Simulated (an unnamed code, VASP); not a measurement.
# Cross-check of In2O3 between VASP and the unnamed code

Aim: how closely do two programs agree when they are given the same cell, functional and k mesh?

Method: plane waves, with VASP 6.6.1 beside it; band structure at PBE, band structure at r2SCAN and band structure at r2SCAN, spin-orbit coupling, in the unnamed code.

### Step 1. The starting structure

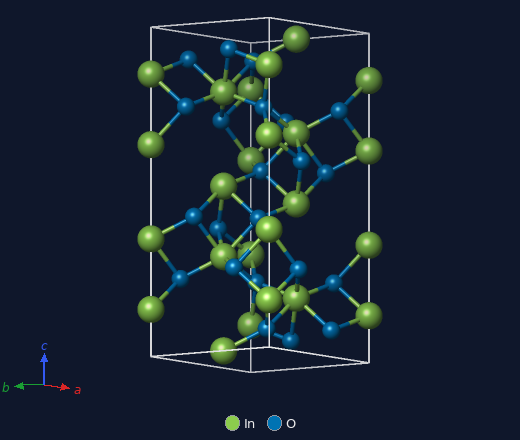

Start, viewed from a free direction; indium green, oxygen blue. This picture shows the conventional cell, with its axes. Some periodic images of atoms are drawn too.

Structure file:

```cif
data_structure
_symmetry_space_group_name_H-M 'R-3c:H'
_symmetry_Int_Tables_number 167
_cell_length_a 5.4870
_cell_length_b 5.4870
_cell_length_c 14.5100
_cell_angle_alpha 90.000
_cell_angle_beta 90.000
_cell_angle_gamma 120.000
_cell_volume 378.33
loop_
_atom_site_label
_atom_site_type_symbol
_atom_site_symmetry_multiplicity
_atom_site_Wyckoff_symbol
_atom_site_fract_x
_atom_site_fract_y
_atom_site_fract_z
_atom_site_occupancy
In1 In 12 c 0.66667 0.33333 0.19036 1
O1 O 18 e 0.96266 0.62933 0.08333 1
```

### Step 2. The unnamed code: band structure, PBE

The unnamed code runs on its default PAW (the set named soft_2) files.

Levels along a path test the potential and the projectors away from the mesh points.

Input file input.yaml:

```yaml
crystal:
  lattice:
    - [2.7435, 1.5839604635, 4.8366666667]
    - [-2.7435, 1.5839604635, 4.8366666667]
    - [0.0, -3.167920927, 4.8366666667]
  atoms:
    - { symbol: In, position: [0.8570255814, 0.8570255814, 0.8570255814] }
    - { symbol: In, position: [0.6429744186, 0.6429744186, 0.6429744186] }
    - { symbol: In, position: [0.1429744186, 0.1429744186, 0.1429744186] }
    - { symbol: In, position: [0.3570255814, 0.3570255814, 0.3570255814] }
    - { symbol: O, position: [0.0459967389, 0.75, 0.4540032611] }
    - { symbol: O, position: [0.75, 0.4540032611, 0.0459967389] }
    - { symbol: O, position: [0.4540032611, 0.0459967389, 0.75] }
    - { symbol: O, position: [0.9540032611, 0.25, 0.5459967389] }
    - { symbol: O, position: [0.25, 0.5459967389, 0.9540032611] }
    - { symbol: O, position: [0.5459967389, 0.9540032611, 0.25] }
hamiltonian:
  xc: pbe
  pseudopotentials: { kind: paw }
kpoints:
  mp_grid: { grid: [6, 6, 6] }
  band_path:
    path:
      - [0.0, 0.0, 0.0]
      - [0.14286, 0.0, 0.0]
      - [0.28571, 0.0, 0.0]
      - [0.5, 0.0, 0.0]
      - [0.5, 0.03402, -0.03402]
      - [0.5, 0.1361, -0.1361]
      - [0.5, 0.20414, -0.20414]
      - [0.72443, 0.5, 0.27557]
      - [0.64962, 0.5, 0.35038]
      - [0.5374, 0.5, 0.4626]
      - [0.5, 0.5, 0.5]
      - [0.35714, 0.35714, 0.35714]
      - [0.14286, 0.14286, 0.14286]
      - [0.0, 0.0, 0.0]
      - [0.10545, 0.0, -0.10545]
      - [0.2109, 0.0, -0.2109]
      - [0.36908, 0.0, -0.36908]
      - [0.61221, 0.38779, 0.0]
      - [0.55611, 0.44389, 0.0]
      - [0.5187, 0.4813, 0.0]
      - [0.5, 0.5, 0.0]
      - [0.55611, 0.55611, 0.10207]
      - [0.59351, 0.59351, 0.17012]
      - [0.63092, 0.63092, 0.23817]
      - [0.59351, 0.59351, 0.31298]
      - [0.5374, 0.5374, 0.42519]
      - [0.5, 0.5, 0.5]
      - [0.57481, 0.10545, 0.10545]
      - [0.64962, 0.2109, 0.2109]
      - [0.76183, 0.36908, 0.36908]
    npoints: 1
scf:
  occupations: { method: gaussian, width: 0.03 }
  n_extra_bands: 11
output:
  forces: true
  stress: true
  eigenvalues: true
```

Started as:

```
dft run input.yaml --threads 4 --pin off --max-ram 9216MiB --backend cpu --events-out ev --progress --plain --runs-dir out
```

Numbers of over 12 decimals in the logs are rounded to 6 here.

The program printed:

```text
scf.n_extra_bands = 11 over 44 filled bands (N_el = 88.0): the run solves 55 bands
Engine: dft, aarch64-unknown-linux-gnu
Pseudopotentials: kind: paw
Pseudopotential: In, paw, valence charge 13, recommended cutoff 420 eV (normal), In.paw
Pseudopotential: O, paw, valence charge 6, recommended cutoff 420 eV (normal), O.paw
Functional definition: PBE
  parameter kappa = 0.804
  parameter beta = 0.066725
  exchange = pbe_x(kappa = kappa, mu = beta*pi^2/3)
  correlation = pbe_c(beta = beta)
Crystal: 10 atoms, lattice volume = 126.109 Å³
Basis set: ecut = 420 eV, 2453 PW (Γ), exchange–correlation on 80×80×80 points (8 copies of the dense FFT grid, shifted against one another)
Bands: 55, of which v1, the nominal top of the filled ones, is band 44 counted from 1 (43 counted from 0)
Symmetry: 12 space group operations
Space group: R-3c (ITA 167), of the structure as read, at distance tolerance 5.0e-5 Å
k-points: 32 of 216
Non-local potential: In, projectors of the file, l = 0: 2, l = 1: 2, l = 2: 2, l = 3: 2
Non-local potential: O, projectors of the file, l = 0: 2, l = 1: 2, l = 2: 1
PAW form: soft (Blöchl's): semilocal exchange-correlation on the pseudo side does not see the compensation charge
PAW one-centre angular grid: In, 590 points (default); XC on 64 Gauss nodes
PAW one-centre angular grid: O, 110 points (default); XC on 64 Gauss nodes
Initial density: superposition of atomic densities (neutral atoms: chi_scale 0, normalization atom), corrected by the library's trained network
Initial wavefunctions: pseudopotential atomic-orbital guess
Functional: x = pbe(κ = 0.804, μ = 0.219515), c = pbe(β = 0.066725)
SCF iter   1: F=—  HF=-25796.296071 eV  |F-HF|=—  |Δ(HF+E_count)|=         —  Δρ=9.69e-4  dr2=4.36e-4  ethr=1.77e-3  ⟨swp⟩=6.2  Hψ=7294  notcnv=0  defer=11
preconditioner: auto → Resta (q_TF=auto, 2.569 Å⁻¹)  ε∞=4.5  [insulator: Δε(μ)=1.296 eV  Ē_g=16.673 eV  σ=0.030 eV  W_gap=1.00  n_scr=32 (ndim 8)  ℏωp=31.0 eV  f_vac=0.021  D(μ)=0.00/eV (n_scr^D=0)  ε∞_Penn≈4.5]
SCF iter   2: F=—  HF=-25796.296704 eV  |F-HF|=—  |Δ(HF+E_count)|=   6.33e-4  Δρ=5.24e-4  dr2=8.93e-5  ethr=4.96e-7  ⟨swp⟩=2.4  Hψ=3660  notcnv=0  defer=103
SCF iter   3: F=—  HF=-25796.297054 eV  |F-HF|=—  |Δ(HF+E_count)|=   3.50e-4  Δρ=2.18e-4  dr2=2.45e-5  ethr=1.01e-7  ⟨swp⟩=2.0  Hψ=2150  notcnv=0  defer=103
SCF iter   4: F=—  HF=-25796.297119 eV  |F-HF|=—  |Δ(HF+E_count)|=   6.50e-5  Δρ=3.20e-5  dr2=1.46e-6  ethr=2.78e-8  ⟨swp⟩=2.6  Hψ=2982  notcnv=0  defer=103
SCF iter   5: F=—  HF=-25796.297120 eV  |F-HF|=—  |Δ(HF+E_count)|=   1.11e-6  Δρ=9.46e-6  dr2=1.19e-7  ethr=1.66e-9  ⟨swp⟩=3.0  Hψ=3426  notcnv=0  defer=103
SCF iter   6: F=-25796.297120 eV  HF=-25796.297120 eV  |F-HF|=9.29e-9  |Δ(HF+E_count)|=   1.27e-7  Δρ=2.91e-6  dr2=9.99e-9  ethr=1.14e-10  ⟨swp⟩=9.1  Hψ=7544  notcnv=0
SCF 1 converged in 6 iterations: F = -25796.297120 eV  dr2 = 9.99e-9
  greatest PAW one-centre occupation: 0.990 electrons in one spin orbital (limit 2), on the In atom at site 3 (counted from 0), in its partial waves of l = 2
NSCF: frozen V_eff on 30 k-points
SCF converged after 6 iterations
Free energy (F): -25796.297120 eV
Harris-Foulkes:  -25796.297120 eV  (|F-HF|=9.29e-9)
Internal energy: -25796.297120 eV  (E = F + TS)
E sigma→0 (E₀):  -25796.297120 eV
Fermi energy:    9.649128 eV
--- Per-component energies (eV) ---
  E_band       = 41.231757
  E_kinetic    = 2036.902306
  E_local      = -5871.971709  (includes V_loc(G=0)·N_el)
  E_nonlocal   = 1775.051221
  E_hartree    = 2261.899634
  E_xc         = -1298.925851
  E_vxc        = -957.507844  (∫ρ·V_xc dr)
  E_paw        = -17593.289138  (= ΣΔE_a)
  E_vpaw       = -1465.055670  (= ΣTr[D̂ρ^β])
  E_aug_tail   = 0.014514  (compensation charges beyond the density's cutoff)
  E_ewald      = -7105.978097
  E_smearing   = -0.000000  (= −TS)
  E_closure    = -0.000000  (closes the sum)
  Σ components = -25796.297120   (vs F -25796.297120, Δ=0.00e0)
--- Forces (eV/Å), atoms counted from 1 ---
  atom   1  In    -0.00000000     0.00000000     0.15854810
  atom   2  In    -0.00000000    -0.00000000    -0.15854810
  atom   3  In     0.00000000     0.00000000    -0.15854810
  atom   4  In     0.00000000     0.00000000     0.15854810
  atom   5  O      0.02617839     0.04534231     0.00000000
  atom   6  O      0.02617839    -0.04534231     0.00000000
  atom   7  O     -0.05235679     0.00000000     0.00000000
  atom   8  O     -0.02617839    -0.04534231    -0.00000000
  atom   9  O     -0.02617839     0.04534231    -0.00000000
  atom  10  O      0.05235679    -0.00000000    -0.00000000
  max |Σ_I F_I| component: 1.85e-17 eV/Å
--- Stress (GPa, compression-positive) ---
        8.749136       0.000000       0.000000
        0.000000       8.749136       0.000000
        0.000000      -0.000000       7.915253
  P = ⅓ Tr σ = 8.4712 GPa (84.712 kbar)
--- Band table (eV; the first three rows and the last of 32) ---
  k-point 0: bands = [... 40 lower, 8.7395, 8.7395, 8.9648, 8.9648, 10.2988, 14.5587, 15.3027, 16.3195, ... 7 higher]
  k-point 1: bands = [... 40 lower, 8.7337, 8.8012, 8.8038, 8.9436, 11.1742, 14.8682, 15.1612, 16.0366, ... 7 higher]
  k-point 2: bands = [... 40 lower, 8.3834, 8.4675, 8.8616, 8.9982, 12.5998, 14.9288, 15.0474, 15.3299, ... 7 higher]
  k-point 31: bands = [... 40 lower, 8.8108, 8.8108, 8.8108, 8.8108, 13.4305, 13.4305, 16.2180, 16.2180, ... 7 higher]
```

It took 7.7 s on 4 threads of Arm Neoverse V1, shared host; peak memory 0.54 GiB.

(Part 1 of 3 ends here.)

[Lines on the potential files, build, host, timing and source positions are cut from VASP's logs without a mark.]

[Logs are printed without paths, hosts, clocks, repeated set-up lines and the standing remarks that a program may print on its own settings, such as how far it seeks lower states.]

[Hosts, paths, dates, database ids (printed as entryN), source tags and the programs' standing remarks are cut or masked in the printed files.]
